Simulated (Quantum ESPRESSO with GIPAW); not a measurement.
# BaF₂: which site gives which ¹⁹F line

BaF₂ in the hexagonal space group P6₃/mmc. The magnetic shielding tensors come from a GIPAW calculation (PBEsol, Quantum ESPRESSO), with the atoms as given. No reference is used here: the axis counts from the most shielded site, F(2). The spectrum is drawn from the tensors for spinning at 50 kHz in 18.8 T, with lines 2.0 ppm wide; couplings between nuclei are left out.

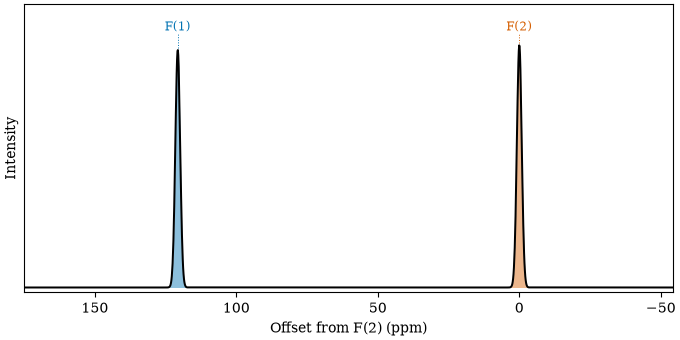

```
site                 neighbours  atoms in the computed cell  offset (ppm)
F(1)  five Ba at 2.57 to 3.11 Å                           2         120.7
F(2)           six Ba at 3.01 Å                           2           0.0
```

The areas stand as 1 : 1, as the numbers of atoms on the sites do. F(2) is the most shielded site and therefore stands farthest to the right. This is not the usual form of BaF₂, which has the space group Fm3̄m.

Wall times in the study that this comes from, which may hold more runs than are used here (PBEsol, BaF2, 6 atoms, k-mesh 5×5×3, cutoff 55 Ry), all on 4 MPI ranks of Arm Neoverse V1, shared host:

| program | run | wall time |
| --- | --- | --- |
| Quantum ESPRESSO's pw.x | SCF | 21 s |
| Quantum ESPRESSO's gipaw.x | NMR shieldings | 2.1 min |

Each time is that of one step. Some steps read the files of earlier runs, which need not all be listed here.

[This study's Quantum ESPRESSO runs used a patched development version (8.0dev).]
